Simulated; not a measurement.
# K2TiF6 (P-3m1): V_K-H, q = 0, part 2 of 2

One charge state (0) of a complex in K2TiF6 (P-3m1), run in a cell of 54 host atoms with 1 K taken out and 1 H put in.

Plane-wave PAW DFT, PBEsol; relaxation and single points of a defect supercell.

So far. Step 2 (Relaxing the atoms, PBEsol): Among the atoms that came to bonding distance: F47–H54 1.16 Å (from 2.62).

## Step 3: Single point on the relaxed structure

Level of this step: plane-wave PAW DFT, PBEsol; single point of a neutral defect supercell on the structure relaxed with PBEsol.

The relaxed structure is kept and the sampling changed to a 2×2×2 shifted mesh. This run also reports how far each state near the gap is spread.

The sampling is now a 2×2×2 shifted mesh.

q0.point/input.yaml reads:

```yaml
crystal:
  checkpoint: "../q0.relax.run"
  host: checkpoint
basis:
  ecutwfc: 420
  xc_grid: 2
hamiltonian:
  xc: pbesol
kpoints:
  mp_grid: { grid: [2, 2, 2], shift: [0.5, 0.5, 0.5] }
scf:
  occupations: { method: fermi_dirac, width: 0.01 }
  max_iter: 80
output:
  forces: true
  eigenvalues: true
  charged_corrections:
    epsilon: [2.35, 2.35, 2.3]
    static_epsilon: [9.46, 9.46, 10.69]
    defect_position: [0.666667, 0.666667, 0.650094]
  eigenstates: { localisation: true }
  populations: true
  band_densities: [{ bands: [v1, v1] }, { bands: [c1, c1] }]
  write_density: true
  write_potential: true
  volumetric_format: npy
checkpoint:
  read: "../q0.relax.run"
  write: "../q0.point.run"
  compress: false
  write_wavefunctions: false
  write_every: 100000
```

The run is started by

```console
> dft run input.yaml --threads 4 --pin off --max-ram 7536MiB --backend cpu --events-out ev --progress --plain --runs-dir out
```

Numbers of over 12 decimals in the logs are rounded to 6 here.

The log of the run:

```text
[...]
crystal.checkpoint: the structure is that of <dir>, a `relax` run, at its step 15: its result, under pbesol at a charge of 0 e; 54 atoms read, 0 with a starting moment; crystal.structure_sha256 for this input is
[...]
Crystal: 54 atoms, lattice volume = 785.695 Å³
Basis set: ecut = 420 eV, 15427 PW (Γ), exchange–correlation on 144×144×128 points (8 copies of the dense FFT grid, shifted against one another)
Bands: 266, of which v1, the nominal top of the filled ones, is band 212 counted from 1 (211 counted from 0)
Symmetry: 1 space group operations
[...]
k-points: 4 of 8 (time reversal used)
[...]
Stability of the state it starts from, as read at its close in the unpolarized treatment: not read negative (Ritz values of 1 − χ₀K, real part plus size of imaginary part, from 1.1 to 1.1, by its mixing steps under no symmetry)
[...]
iter 1 solved again at ethr=2.63e-8 eV; its pass at ethr=3.10e-3 eV (dr2=1.11e-4 eV) is discarded
[...]
SCF iter   4: F=-60424.251024 eV  HF=-60424.251024 eV  |F-HF|=7.97e-9  |Δ(HF+E_count)|=   5.83e-8  Δρ=1.84e-6  dr2=2.38e-8  ethr=2.36e-11  ⟨swp⟩=8.8  Hψ=6139  notcnv=0
SCF 1 converged in 4 iterations: F = -60424.251024 eV  dr2 = 2.38e-8
[...]
WARN: The input density's exchange-correlation potential varies sharply where the density is thin. Do not read a vacuum level from v_tot or v_xc, or from such a field of the output density. [...]
SCF converged after 4 iterations
Free energy (F): -60424.251024 eV
[...]
Internal energy: -60424.251024 eV  (E = F + TS)
E sigma→0 (E₀):  -60424.251024 eV
Fermi energy:    3.701287 eV
[...]
--- Forces (eV/Å), atoms counted from 1 ---
  atom   1  K     -0.00027707    -0.00118224    -0.00278301
  atom   2  K      0.00107767    -0.00005264    -0.00229704
  [... 15 atoms left out ...]
  atom  18  F     -0.00008399     0.00021143     0.00068320
  [... 18 atoms left out ...]
  atom  37  F     -0.00061659     0.00047278     0.00024339
  [... 3 atoms left out ...]
  atom  41  F      0.00152595     0.00291161    -0.00295792
  [... 2 atoms left out ...]
  atom  44  F     -0.00100313     0.00008952    -0.00028703
  [... 1 atom left out ...]
  atom  46  F     -0.00037533     0.00003204     0.00042818
  atom  47  F     -0.00262296    -0.00149542    -0.00273373
  [... 2 atoms left out ...]
  atom  50  F      0.00049249    -0.00080820    -0.00089347
  atom  51  F     -0.00057883     0.00043421     0.00030517
  atom  52  F      0.00101531    -0.00062534    -0.00050984
  [... 1 atom left out ...]
  atom  54  H      0.00069948     0.00022846     0.00284129
  max |Σ_I F_I| component: 2.54e-5 eV/Å
--- Band table (eV) ---
[...]
[... further k-points left out ...]
--- Löwdin populations: 54 sites ---
  site symbol       q [e]
     0      K      8.1758
     1      K      8.1761
  [... 15 atoms left out ...]
    17      F      7.4859
  [... 18 atoms left out ...]
    36      F      7.4826
  [... 3 atoms left out ...]
    40      F      7.4520
  [... 2 atoms left out ...]
    43      F      7.4827
  [... 1 atom left out ...]
    45      F      7.4867
    46      F      7.4518
  [... 2 atoms left out ...]
    49      F      7.4888
    50      F      7.4798
    51      F      7.4830
  [... 1 atom left out ...]
    53      H      0.5639
  spilling = 0.003020 (of n_electrons = 424.000000)
--- Band densities, each state counted as filled ---
  window                                       electrons  max residual (eV)  cut levels
  bands: [v1, v1]                               2.000000             3.0e-9           0
  bands: [c1, c1]                               2.000000             1.2e-4           0
```

Run time: 70 s. Hardware: 4 threads of Arm Neoverse V1, shared host; peak memory 3.8 GiB.

Reading the cycles: dr2 is the Hartree energy of the density residual (eV), the measure of convergence; HF is the Harris–Foulkes estimate of the energy, which meets the free energy F at convergence.

Under PBEsol at a 2×2×2 shifted mesh the largest force component on this structure is 0.01 eV/Å.

From eigenstates.tsv, first k-point; energies on the run's zero. The participation number counts the atoms that a state is spread over, of 54; bands count from 0.

| spin | band | energy (eV) | occupation | participation | largest share on | share |
| --- | --- | --- | --- | --- | --- | --- |
| both | 206 | 1.276 | 2.00 | 19.0 | F13 | 0.09 |
| both | 207 | 1.298 | 2.00 | 18.6 | F16 | 0.12 |
| both | 208 | 1.316 | 2.00 | 15.5 | F25 | 0.14 |
| both | 209 | 1.353 | 2.00 | 11.2 | F16 | 0.18 |
| both | 210 | 1.371 | 2.00 | 10.4 | F10 | 0.16 |
| both | 211 | 1.419 | 2.00 | 13.4 | F13 | 0.13 |
| both | 212 | 5.991 | 0.00 | 2.2 | Ti9 | 0.66 |
| both | 213 | 6.019 | 0.00 | 3.3 | Ti35 | 0.43 |
| both | 214 | 6.031 | 0.00 | 2.1 | Ti35 | 0.68 |
| both | 215 | 6.069 | 0.00 | 3.2 | Ti9 | 0.46 |
| both | 216 | 6.128 | 0.00 | 2.1 | Ti9 | 0.68 |

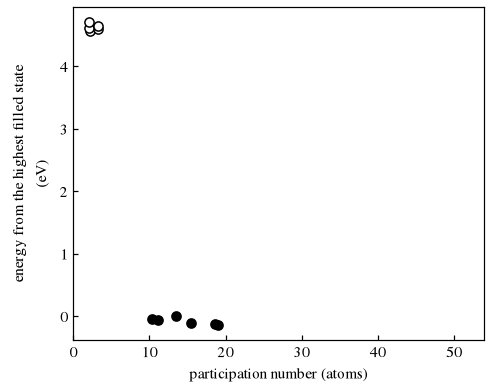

States next to the filling edge at the first k-point: energy against spread. Filled marks are occupied, open marks empty.

Under PBEsol at the first k-point of a 2×2×2 shifted mesh, the highest filled state is spread over 13 of 54 atoms, and the lowest empty one, 4.57 eV above it, is spread over 2 of 54 atoms.

Valence electrons by atom (Löwdin), nearest atoms first, with the excess over far atoms of the same element, which can also hold differences between inequivalent host sites (the log counts sites from 0):

```csv
atom,distance from the centre (Å),electrons,excess
H54,2.31,0.564,-
F47,2.60,7.452,-0.039
F41,2.61,7.452,-0.039
F50,2.93,7.489,-0.002
F37,2.94,7.483,-0.008
F44,2.94,7.483,-0.008
F51,2.96,7.480,-0.011
F52,3.00,7.483,-0.008
```

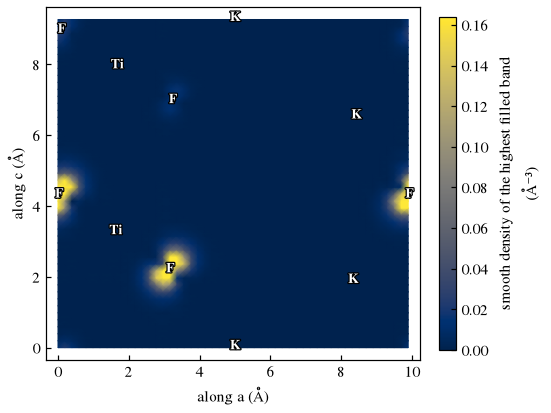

Smooth density of the highest filled band in the ac plane at fractional y = 0.667, through the centre, with atoms of K and Ti and F within 0.45 Å of it.

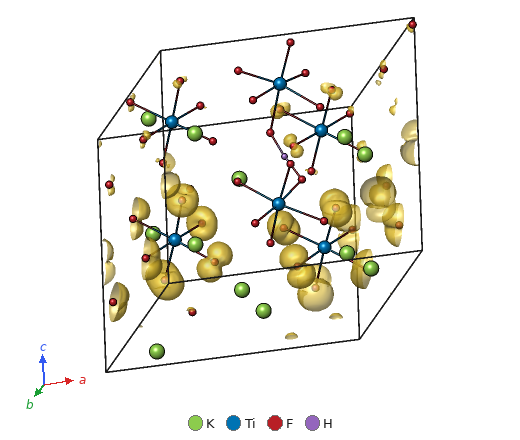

Surface of smooth density of the highest filled band = 0.024 Å⁻³, which holds about 70 % of the integral of its size. Bonds to atoms that aren't drawn are left out.

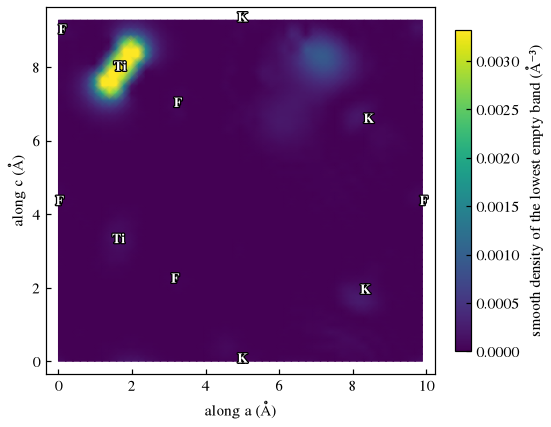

Smooth density of the lowest empty band in the ac plane at fractional y = 0.667, through the centre, with atoms of K and Ti and F within 0.45 Å of it.

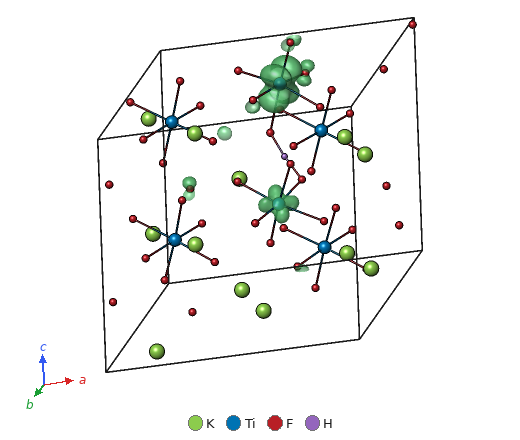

Surface of smooth density of the lowest empty band = 0.11 Å⁻³, which holds about 70 % of the integral of its size. Bonds to atoms that aren't drawn are left out.

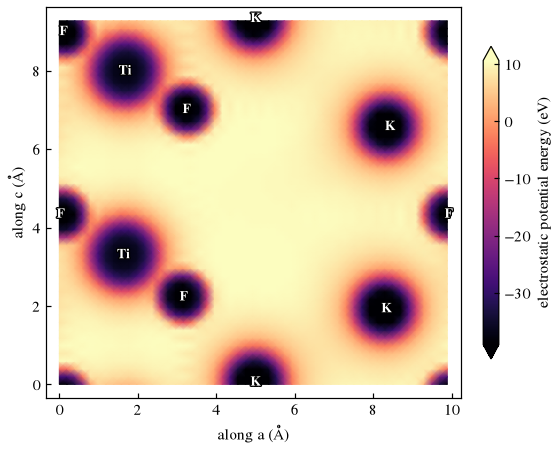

Electrostatic potential energy in the ac plane at fractional y = 0.667, through the centre, with atoms of K and Ti and F within 0.45 Å of it. With pseudopotentials it is smooth inside the atoms' cores, unlike the true potential.

## Step 4: Outcome

| Quantity | Value |
| --- | --- |
| charge | 0 |
| total moment | none, the run has no spin polarisation |
| energy gained in the first finished relaxation of this state as set up | 2.23 eV, from the start as set up |
| largest displacement from the places given at the start | 1.27 Å |
| atoms nearest to the centre | H 2.31, F 2.60, F 2.61, F 2.93, F 2.94, F 2.94, F 2.96 Å |
| highest filled state at the first k-point | spread over 13 of 54 atoms |
| lowest empty state at the first k-point | 4.57 eV above it, spread over 2 of 54 atoms |

**Reading.** At charge 0 the cell relaxes by 2.23 eV from its start (a figure that depends in part on that start) in its first finished relaxation; after the last one (PBEsol) atoms stand up to 1.27 Å from the places given at the start; at the first k-point the highest filled state is spread over 13 of 54 atoms and the lowest empty one lies 4.57 eV above it. The energy fell by 2.234 eV from the randomly displaced start; against the sites as typed, H54 ends farthest off, by 1.27 Å, once the mean shift is taken out. Keep in mind: PBEsol makes the gap too small and tends to spread out bound carriers.

[Logs are printed without paths, hosts, clocks, repeated set-up lines and the standing remarks that a program may print on its own settings, such as how far it seeks lower states.]

[Hosts, paths, dates, database ids (printed as entryN), source tags and the programs' standing remarks are cut or masked in the printed files.]

[A defect's name tells the site on which it was built; relaxed atoms can leave that site.]

[For some hosts the program warned that the k-mesh of the response run may be too coarse for force constants and the static dielectric constant; such warnings are not shown here.]
